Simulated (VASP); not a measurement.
```
CELL_PARAMETERS angstrom
3.09129 5.35427 0.00000
-3.09129 5.35427 0.00000
0.00000 0.00000 5.07310
ATOMIC_POSITIONS crystal
Si 0.31680 0.36114 0.99660
Si 0.15163 0.19351 0.50262
Si 0.15942 0.68658 0.49578
Si 0.28821 0.89789 0.00492
Si 0.64426 0.16447 0.49529
Si 0.83734 0.82019 0.99500
Si 0.66440 0.67163 0.49970
C 0.31617 0.35671 0.36735
C 0.10155 0.24985 0.87019
C 0.32473 0.85872 0.38100
C 0.17172 0.69418 0.87069
C 0.81290 0.33798 0.42452
C 0.61001 0.11962 0.85225
C 0.82976 0.83650 0.36572
C 0.77350 0.57131 0.86311
```

Computed pressure about −2 GPa in this cell.

Method: Kohn-Sham DFT of a periodic cell, PBE, VASP PAW PBE potentials, recommended in VASP 6.6.1.

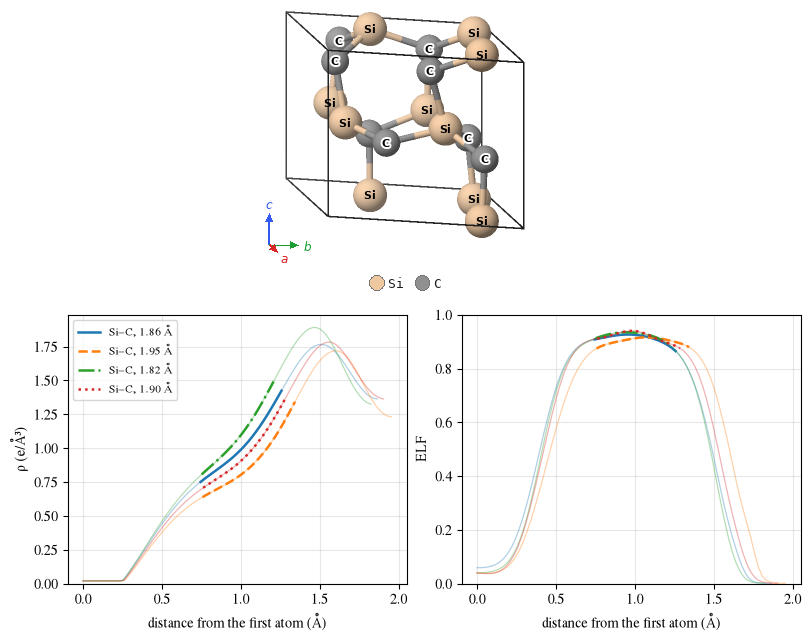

Si$_{7}$C$_{8}$ (cell with a defect). Valence pseudo-density and electron localisation function along straight lines between neighbouring atoms. Thin, pale parts lie inside the atomic spheres. The structure is drawn too.

In a PAW calculation such maps are meaningful between the atoms, not at the nuclei.

What can be read from the curves?

Si–C (1.86 Å): ρ is about 0.92 e/Å³ halfway; the ELF peaks at about 0.95 between the atoms (a shared electron pair).
Si–C (1.95 Å): the density is about 0.78 e/Å³ at the midpoint; the ELF peaks at about 0.90 between the atoms; localised, covalent bonding.
Si–C (1.82 Å): ρ at the midpoint is about 0.98 e/Å³; the ELF peaks at about 0.95 between the atoms; a shared electron pair.
Si–C (1.90 Å): the density is about 0.86 e/Å³ at the midpoint; the ELF peaks at about 0.95 between the atoms (a covalent bond).

Run time: the PBE single point behind this (15 atoms in its input) needed 3.8 min of wall time on one MPI rank of Intel Xeon Platinum 8259CL (Skylake/Cascade Lake). The command was `mpirun -np 1 vasp_std > vasp.out`. The host was shared, so the time is rough.
